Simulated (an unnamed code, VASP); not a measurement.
## CrCl3: VASP beside the unnamed code

Aim: how closely do two programs agree when they are given the same cell, functional and k mesh?

Calculated with the unnamed code; plane waves, with VASP 6.6.1 beside it; single point at PBE, DFT+U.

In doubt: warnings of the run leave room for a lower electronic state, so energies may not be the lowest and differences between runs may mislead.

## Step 1: Set-up

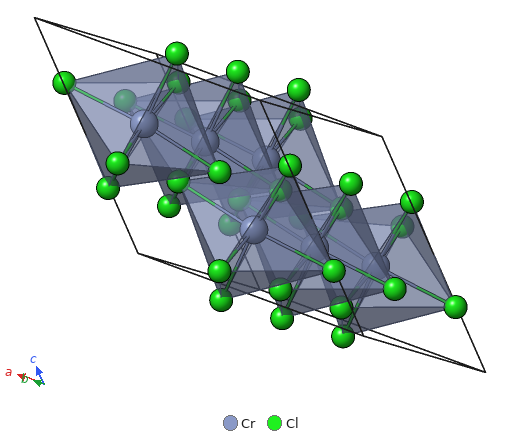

Start, viewed from a free direction; chromium light blue, chlorine green. Some periodic images of atoms are drawn too.

## Step 2: VASP: single point, PBE, DFT+U

A single point gives forces, pressure and levels at one fixed geometry, so differences don't come from the geometry; what else differs is listed under the comparison.

Lines of VASP's logs that name or quote its potential files are left out.

INCAR reads:

```
SYSTEM = CrCl3
PREC = Normal
ENCUT = 350
EDIFF = 1E-06
NELM = 150
ISMEAR = -1
SIGMA = 0.1
LREAL = .FALSE.
ALGO = Normal
GGA = PE
NBANDS = 84
ISPIN = 2
MAGMOM = 3 -3 -3 3 0 0 0 0 0 0 0 0 0 0 0 0
LDAU = .TRUE.
LDAUTYPE = 2
LDAUL = 2 -1
LDAUU = 3.5 0
LDAUJ = 0 0
LDAUPRINT = 1
LASPH = .TRUE.
LMAXMIX = 4
LORBIT = 11
LWAVE = .FALSE.
LCHARG = .TRUE.
KPAR = 4
AMIX = 0.2
BMIX = 1E-04
AMIX_MAG = 0.8
BMIX_MAG = 1E-04
```

POSCAR reads:

```
CrCl3
1.0
    2.9980550308      1.7309278791      5.9617363935
   -5.9961100616      3.4618557582     11.9234727870
   -2.9980550308     -1.7309278791     11.9234727870
Cr Cl
4 12
Direct
    0.3334694100      0.0000000000      0.3334694100
    0.3334694100      0.5000000000      0.3334694100
    0.6665305900      0.0000000000      0.6665305900
    0.6665305900      0.5000000000      0.6665305900
    0.7189922000      0.8218606200      0.4306540800
    0.7189922000      0.3218606200      0.4306540800
    0.9256246800      0.1441690600      0.2810078000
    0.9256246800      0.6441690600      0.2810078000
    0.0743753200      0.8558309400      0.7189922000
    0.0743753200      0.3558309400      0.7189922000
    0.5693459200      0.6776915600      0.9256246800
    0.5693459200      0.1776915600      0.9256246800
    0.2810078000      0.1781393800      0.5693459200
    0.2810078000      0.6781393800      0.5693459200
    0.4306540800      0.3223084400      0.0743753200
    0.4306540800      0.8223084400      0.0743753200
```

KPOINTS reads:

```
Automatic mesh
0
Gamma
6 3 6
0 0 0
```

The projector-augmented-wave data sets are Cr_pv and Cl (PBE family, release 64).

Launch:

```
$ mpirun -np 4 vasp_std
```

Numbers of over 12 decimals in the logs are rounded to 6 here.

Output:

```text
[banner, memory and clock lines left out]
running    4 mpi-ranks, on    1 nodes
 distrk:  each k-point on    1 cores,    4 groups
 distr:  one band on    1 cores,    1 groups

 POSCAR found type information on POSCAR CrCl
 POSCAR found :  2 types and      16 ions
 LDA part: xc-table for (Slater+PW92), standard interpolation
|                                                                             |
|           W    W    AA    RRRRR   N    N  II  N    N   GGGG   !!!           |
|           W    W   A  A   R    R  NN   N  II  NN   N  G    G  !!!           |
|           W    W  A    A  R    R  N N  N  II  N N  N  G       !!!           |
|           W WW W  AAAAAA  RRRRR   N  N N  II  N  N N  G  GGG   !            |
|           WW  WW  A    A  R   R   N   NN  II  N   NN  G    G                |
|           W    W  A    A  R    R  N    N  II  N    N   GGGG   !!!           |
|                                                                             |
|     Your reciprocal lattice and k-lattice belong to different lattice       |
|     classes:                                                                |
|                                                                             |
|        The reciprocal lattice is simple monoclinic,                         |
|        whereas your k-lattice is rhombohedral (trigonal).                   |
|                                                                             |
|     Results are often still useful ...                                      |
|                                                                             |

 POSCAR, INCAR and KPOINTS ok, starting setup
 FFT: planning ... GRIDC
 FFT: planning ... GRID_SOFT
 FFT: planning ... GRID
 WAVECAR not read
 entering main loop
       N       E                     dE             d eps       ncg     rms          rms(c)
DAV:   1     0.113311377682E+04    0.11331E+04   -0.54602E+04 22032   0.109E+03
DAV:   2     0.516426955523E+02   -0.10815E+04   -0.10239E+04 22700   0.316E+02
DAV:   3    -0.699096566737E+02   -0.12155E+03   -0.12008E+03 21216   0.112E+02
DAV:   4    -0.731473256571E+02   -0.32377E+01   -0.32310E+01 21432   0.198E+01
DAV:   5    -0.732466825910E+02   -0.99357E-01   -0.99328E-01 24636   0.344E+00    0.291E+01
DAV:   6    -0.694077445605E+02    0.38389E+01   -0.31573E+01 24156   0.280E+01    0.194E+01
DAV:   7    -0.701008584409E+02   -0.69311E+00   -0.35256E+00 22736   0.845E+00    0.156E+01
DAV:   8    -0.702824480256E+02   -0.18159E+00   -0.11385E+00 21672   0.441E+00    0.931E+00
DAV:   9    -0.704116430224E+02   -0.12919E+00   -0.47302E-01 24776   0.613E+00    0.539E+00
DAV:  10    -0.704594322600E+02   -0.47789E-01   -0.16765E-01 21756   0.344E+00    0.990E-01
DAV:  11    -0.704532545092E+02    0.61778E-02   -0.26819E-02 19696   0.629E-01    0.821E-01
DAV:  12    -0.704507147984E+02    0.25397E-02   -0.15765E-02 20608   0.370E-01    0.615E-01
DAV:  13    -0.704506154013E+02    0.99397E-04   -0.29023E-03 20976   0.247E-01    0.262E-01
DAV:  14    -0.704504889070E+02    0.12649E-03   -0.12648E-03 23048   0.242E-01    0.104E-01
DAV:  15    -0.704505733994E+02   -0.84492E-04   -0.28373E-04 21816   0.656E-02    0.423E-02
DAV:  16    -0.704505661425E+02    0.72570E-05   -0.32721E-05 20568   0.237E-02    0.254E-02
DAV:  17    -0.704505761068E+02   -0.99643E-05   -0.20667E-05 21636   0.281E-02    0.283E-02
DAV:  18    -0.704505755845E+02    0.52220E-06   -0.55118E-06 17968   0.106E-02
   1 F= -.70450576E+02 E0= -.70450572E+02  d E =-.640932E-05  mag=     0.0000
```

Parts of OUTCAR (step 2):

```text
ion  position               nearest neighbor table
   1  0.333  0.000  0.333-   5 2.35   9 2.35  15 2.35   7 2.35  14 2.35  12 2.35
   2  0.333  0.500  0.333-   6 2.35  10 2.35  16 2.35   8 2.35  13 2.35  11 2.35
   3  0.667  0.000  0.667-  13 2.35   7 2.35  11 2.35   9 2.35   6 2.35  16 2.35
   4  0.667  0.500  0.667-  14 2.35   8 2.35  12 2.35  10 2.35   5 2.35  15 2.35
   5  0.719  0.822  0.431-   1 2.35   4 2.35
   6  0.719  0.322  0.431-   2 2.35   3 2.35
   7  0.926  0.144  0.281-   3 2.35   1 2.35
   8  0.926  0.644  0.281-   4 2.35   2 2.35
   9  0.074  0.856  0.719-   1 2.35   3 2.35
  10  0.074  0.356  0.719-   2 2.35   4 2.35
  11  0.569  0.678  0.926-   3 2.35   2 2.35
  12  0.569  0.178  0.926-   4 2.35   1 2.35
  13  0.281  0.178  0.569-   3 2.35   2 2.35
  14  0.281  0.678  0.569-   4 2.35   1 2.35
  15  0.431  0.322  0.074-   1 2.35   4 2.35
  16  0.431  0.822  0.074-   2 2.35   3 2.35

  LATTYP: Found a simple monoclinic cell.
 ALAT       =     6.8939644702
 B/A-ratio  =     0.8697622518
 C/A-ratio  =     1.3253250072
 COS(beta)  =    -0.1837387991

 Subroutine GETGRP returns: Found  2 space group operations
 (whereof  2 operations were pure point group operations)

The static configuration has the point symmetry S_2 .

 Found     56 irreducible k-points:

   k-points           NKPTS =     56   k-points in BZ     NKDIM =     56   number of bands    NBANDS=     84

   dimension x,y,z NGX =    32 NGY =   64 NGZ =   60
   dimension x,y,z NGXF=    64 NGYF=  128 NGZF=  120

   ENCUT  =  350.0 eV  25.72 Ry    5.07 a.u.  10.52 21.03 18.94*2*pi/ulx,y,z

   NELECT =     132.0000    total number of electrons

 k-points in reciprocal lattice and weights: Automatic mesh
   0.00000000  0.00000000  0.00000000       0.009
   0.16666667 -0.00000000  0.00000000       0.019
   0.33333333 -0.00000000  0.00000000       0.019
   0.50000000 -0.00000000  0.00000000       0.009
  -0.00000000  0.33333333  0.00000000       0.019
   0.16666667  0.33333333  0.00000000       0.019
  -0.16666667  0.33333333  0.00000000       0.019
   0.33333333  0.33333333  0.00000000       0.019
  -0.33333333  0.33333333  0.00000000       0.019
[...]
-0.33333333  0.33333333  0.50000000       0.019
   0.50000000  0.33333333  0.50000000       0.019

atom =   1  type =  1  l = 2

 onsite density matrix

spin component  1

  0.7311  0.2866  0.0003 -0.0008 -0.0012
  0.2866  0.5313 -0.0014  0.0007  0.0015
  0.0003 -0.0014  0.9338  0.0009  0.0003
 -0.0008  0.0007  0.0009  0.5323 -0.2853
 -0.0012  0.0015  0.0003 -0.2853  0.7324

spin component  2

  0.0918 -0.0739  0.0005  0.0004  0.0002
 -0.0739  0.1424  0.0002 -0.0005 -0.0006
  0.0005  0.0002  0.0354 -0.0001  0.0003
  0.0004 -0.0005 -0.0001  0.1418  0.0732
[...]
6 -93.1398       7 -93.1288       8 -93.1288       9 -93.1288      10 -93.1288
      11 -93.1393      12 -93.1393      13 -93.1398      14 -93.1398      15 -93.1393
      16 -93.1393

 E-fermi :   2.1941

 spin component 1
 k-point     1 :       0.0000    0.0000    0.0000
  band No.  band energies     occupation
    ...
     62       0.5053      1.00000
     63       0.5441      1.00000
     64       0.6682      1.00000
     65       0.7092      1.00000
     66       0.7328      1.00000
     67       3.6839      0.00000
     68       3.7177      0.00000
     69       3.7657      0.00000
     70       3.8089      0.00000
     71       5.0096      0.00000
    ...

 k-point     2 :       0.1667   -0.0000    0.0000
  band No.  band energies     occupation
    ...
     62       0.5118      1.00000
     63       0.5443      1.00000
     64       0.5852      1.00000
     65       0.6569      1.00000
     66       0.7123      1.00000
     67       3.6792      0.00000
     68       3.7162      0.00000
     69       3.7428      0.00000
     70       3.8197      0.00000
     71       5.0148      0.00000
    ...

 k-point     3 :       0.3333   -0.0000    0.0000
  band No.  band energies     occupation
    ...
     62       0.4336      1.00000
     63       0.5313      1.00000
     64       0.6002      1.00000
     65       0.6602      1.00000
     66       0.7408      1.00000
     67       3.6650      0.00000
     68       3.6955      0.00000
     69       3.7694      0.00000
     70       3.8039      0.00000
     71       5.0278      0.00000
    ...

 k-point     4 :       0.5000   -0.0000    0.0000
  band No.  band energies     occupation
    ...
     62       0.4398      1.00000
     63       0.5399      1.00000
     64       0.6607      1.00000
     65       0.6940      1.00000
     66       0.7299      1.00000
     67       3.6495      0.00000
     68       3.7042      0.00000
     69       3.7527      0.00000
     70       3.8219      0.00000
     71       5.0358      0.00000
    ...

 k-point     5 :      -0.0000    0.3333    0.0000
  band No.  band energies     occupation
    ...
     62       0.5230      1.00000
     63       0.5902      1.00000
     64       0.6097      1.00000
     65       0.7146      1.00000
     66       0.7413      1.00000
     67       3.6602      0.00000
     68       3.7104      0.00000
     69       3.7714      0.00000
     70       3.8274      0.00000
     71       4.9118      0.00000
    ...

 k-point     6 :       0.1667    0.3333    0.0000
  band No.  band energies     occupation
    ...
     62       0.5088      1.00000
     63       0.5348      1.00000
     64       0.5861      1.00000
     65       0.6853      1.00000
     66       0.7198      1.00000
     67       3.6511      0.00000
     68       3.7008      0.00000
     69       3.7693      0.00000
     70       3.8052      0.00000
     71       4.9163      0.00000
    ...

  Total        6.9721770      7.0898494      6.5603176     -0.1080505     -0.0184676      0.0049435
  in kB       30.0889059     30.5967292     28.3114988     -0.4662991     -0.0796980      0.0213340
  external PRESSURE =      29.6657113 kB  Pullay stress =       0.0000000 kB

  energy-cutoff  :      350.00
  volume of cell :      371.26
      direct lattice vectors                 reciprocal lattice vectors
     2.998055031  1.730927879  5.961736393     0.166774791  0.096287470  0.055912122
    -5.996110062  3.461855758 11.923472787    -0.083387395  0.144431205  0.000000000
    -2.998055031 -1.730927879 11.923472787     0.000000000 -0.192574941  0.055912122

 POSITION                                       TOTAL-FORCE (eV/Angst)
 -----------------------------------------------------------------------------------
      0.00000      0.00000      5.96417        -0.005546     -0.002651     -0.015668
     -2.99806      1.73093     11.92591        -0.005546     -0.002651     -0.015668
      0.00000      0.00000     11.92104         0.005546      0.002651      0.015668
     -2.99806      1.73093     17.88278         0.005546      0.002651      0.015668
     -4.06351      3.34426     19.22077         0.077493      0.144751      0.268399
     -1.06546      1.61333     13.25903         0.077493      0.144751      0.268399
      1.06814      1.61488     10.58792        -0.087288      0.163558     -0.290846
     -1.92991      3.34581     16.54965        -0.087288      0.163558     -0.290846
     -7.06425      1.84698     19.22077         0.087288     -0.163558      0.290846
     -4.06620      0.11605     13.25903         0.087288     -0.163558      0.290846
     -5.13166      1.72938     22.51139         0.163412     -0.016445     -0.267453
     -2.13360     -0.00155     16.54965         0.163412     -0.016445     -0.267453
     -1.93260      0.11760     10.58792        -0.077493     -0.144751     -0.268399
     -4.93065      1.84853     16.54965        -0.077493     -0.144751     -0.268399
     -0.86445      1.73248      7.29729        -0.163412      0.016445      0.267453
     -3.86251      3.46341     13.25903        -0.163412      0.016445      0.267453
 -----------------------------------------------------------------------------------
    total drift:                               -0.000000      0.000000     -0.000000

  FREE ENERGIE OF THE ION-ELECTRON SYSTEM (eV)
  ---------------------------------------------------
  free  energy   TOTEN  =       -70.4505755845 eV

  energy  without entropy=      -70.4505691752  energy(sigma->0) =      -70.45057238

 total charge
# of ion       s       p       d       tot
------------------------------------------
    1        0.273   6.279   3.939  10.491
    2        0.273   6.279   3.939  10.491
    3        0.273   6.279   3.939  10.491
    4        0.273   6.279   3.939  10.491
    5        1.604   3.531   0.000   5.135
    6        1.604   3.531   0.000   5.135
    7        1.604   3.532   0.000   5.136
    8        1.604   3.532   0.000   5.136
    9        1.604   3.532   0.000   5.136
   10        1.604   3.532   0.000   5.136
   11        1.604   3.531   0.000   5.135
   12        1.604   3.531   0.000   5.135
   13        1.604   3.531   0.000   5.135
   14        1.604   3.531   0.000   5.135
   15        1.604   3.531   0.000   5.135
   16        1.604   3.531   0.000   5.135
--------------------------------------------------
tot         20.338  67.491  15.757 103.587

 magnetization (x)
# of ion       s       p       d       tot
------------------------------------------
    1        0.028   0.031   2.951   3.010
    2       -0.028  -0.031  -2.951  -3.010
    3       -0.028  -0.031  -2.951  -3.010
    4        0.028   0.031   2.951   3.010
    5       -0.001  -0.048   0.000  -0.049
    6        0.001   0.048   0.000   0.049
    7        0.000  -0.000   0.000  -0.000
    8       -0.000   0.000   0.000   0.000
    9       -0.000   0.000   0.000   0.000
   10        0.000  -0.000   0.000  -0.000
   11        0.001   0.048   0.000   0.049
   12       -0.001  -0.048   0.000  -0.049
   13        0.001   0.048   0.000   0.049
   14       -0.001  -0.048   0.000  -0.049
   15       -0.001  -0.048   0.000  -0.049
   16        0.001   0.048   0.000   0.049
--------------------------------------------------
tot          0.000   0.000   0.000   0.000

[... 1 further part left out ...]
```

The run ends at a pressure of 2.97 GPa, with forces up to 0.34 eV/Å.

(Continued in part 2 of 2.)

[Lines on the potential files, build, host, timing and source positions are cut from VASP's logs without a mark.]

[Logs are printed without paths, hosts, clocks, repeated set-up lines and the standing remarks that a program may print on its own settings, such as how far it seeks lower states.]

[Hosts, paths, dates, database ids (printed as entryN), source tags and the programs' standing remarks are cut or masked in the printed files.]
